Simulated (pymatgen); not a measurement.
# Bi₂O₃ seen with X-rays and with neutrons

Bi₂O₃ in the tetragonal space group P4₂/mcm; a = 5.510 Å and c = 5.717 Å (computed by DFT). Both patterns were computed from this one structure by kinematic theory, for Cu Kα₁ radiation (1.5406 Å) and neutrons of 1.1545 Å (nuclear scattering alone). The axis Q = 4π sin θ/λ doesn’t depend on the wavelength, so lines of the same planes stand at the same place.

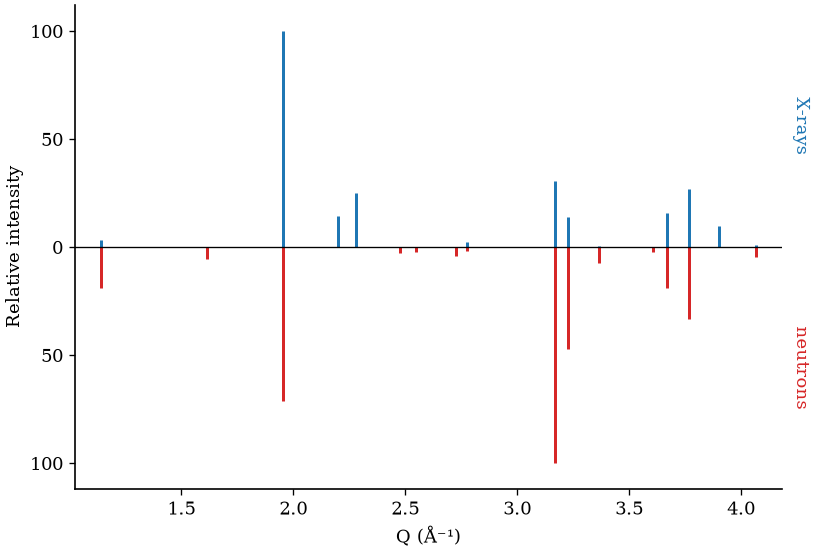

In the range that both cover, (111) (d = 3.220 Å) is the strongest line with X-rays and (202) (d = 1.984 Å) with neutrons. (202) goes from 30 % with X-rays to 100 % with neutrons. (111) goes from 100 % with X-rays to 71 % with neutrons. X-rays scatter from electrons, so Bi with 83 of them outweighs O with 8, and the atoms' scattering falls off towards high Q. Neutrons scatter from nuclei, without such a fall-off, and with scattering lengths that have nothing to do with the number of electrons: 8.5 fm for Bi and 5.8 fm for O. The X-ray pattern was computed with B factors of 0.7 to 1.3 Å², the neutron pattern with B factors of 0.9 to 1.8 Å². Both patterns are scaled to their strongest line in the range shown; lines under about 0.5 % are missing. The run says nothing on whether this crystal structure is the stable one.

Run times and hardware (pymatgen, Bi2O3), all on 1 thread of Arm Neoverse N1, shared host:

| run | wall time |
| --- | --- |
| X-ray powder pattern | 2.2 s |
| neutron powder pattern | 2.2 s |
